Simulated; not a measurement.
# How the lattice of SrC₂ takes up heat

SrC₂, trigonal, space group R3̄m (No. 166), a = 4.993 Å and c = 6.924 Å. The phonons behind the curve were computed with r²SCAN by linear response on a 3 × 3 × 3 mesh of wavevectors (a plane-wave cutoff of 500 eV and 9 × 9 × 9 k-points), at the computed lattice constants.

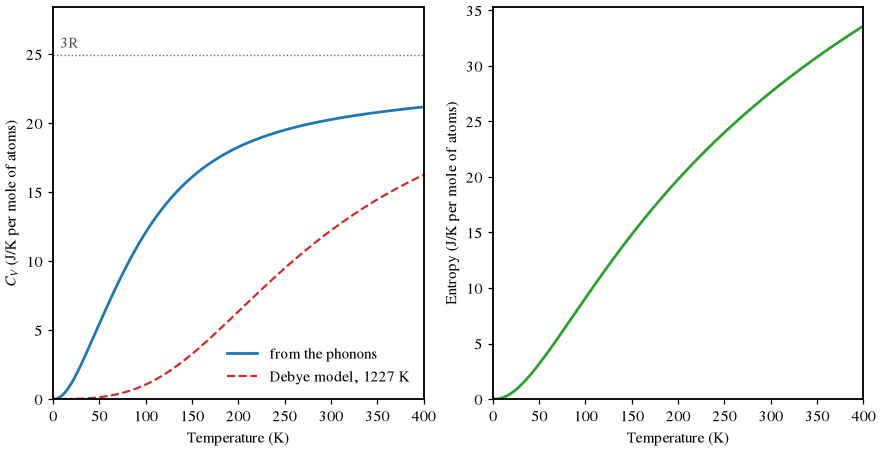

At 300 K the heat capacity is 20.3 J/K per mole of atoms, 81 % of the classical 3R = 24.9. Half of 3R is reached at 104 K. The highest phonon frequency is 1888 cm⁻¹, which corresponds to 2716 K: far below that temperature the stiffest modes are hardly excited. The dashed line is a Debye model with 1227 K, taken from the second moment of the spectrum. It departs most near 152 K, where it is 12.8 J/K lower than the sum over the computed modes. The vibrational entropy at 300 K is 27.5 J/K per mole of atoms. All of this is harmonic, at constant volume.

Whether SrC₂ takes this structure at room conditions isn't tested here.

Measured cost: 15 min on 4 threads of Arm Neoverse V1, shared host (DFPT phonons, r2SCAN, SrC2, 3 atoms, k-mesh 9×9×9, cutoff 500 eV, q-mesh 3×3×3).
